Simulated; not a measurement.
# Band structure of KTaO₃

KTaO₃, cubic, space group Pm3̄m (No. 221); a = 3.988 Å. The plot shows bands computed with PBEsol (a plane-wave cutoff of 420 eV and 6 × 6 × 6 k-points). Dots are the computed points. Zero is the top of the valence band.

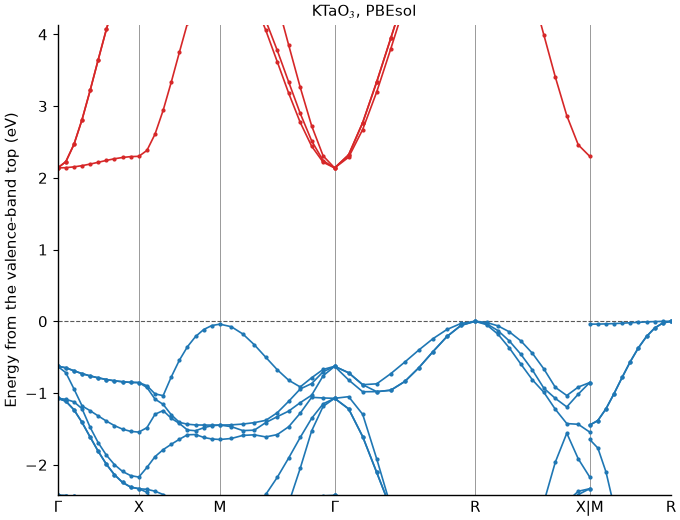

On the lines shown, the highest filled state is at R, the lowest empty one at Γ. The gap between them is 2.14 eV and indirect; the smallest vertical gap is 2.77 eV, at Γ. Gaps from PBEsol tend to fall short of measured ones, often by a third or more. The run leaves out spin–orbit coupling, which for Ta splits and shifts bands noticeably.

| point | highest filled (eV) | lowest empty (eV) | difference (eV) |
| --- | --- | --- | --- |
| Γ | −0.63 | 2.14 | 2.77 |
| X | −0.85 | 2.30 | 3.15 |
| M | −0.04 | 5.06 | 5.10 |
| R | 0.00 | 6.49 | 6.49 |

Some of these levels lie outside the frame of the plot.

Measured cost: 29 s on 4 threads of AMD EPYC (Zen 3), shared host (SCF, optical response and bands, PBEsol, KTaO3, 5 atoms, k-mesh 6×6×6, cutoff 420 eV, dense mesh 8×8×8).
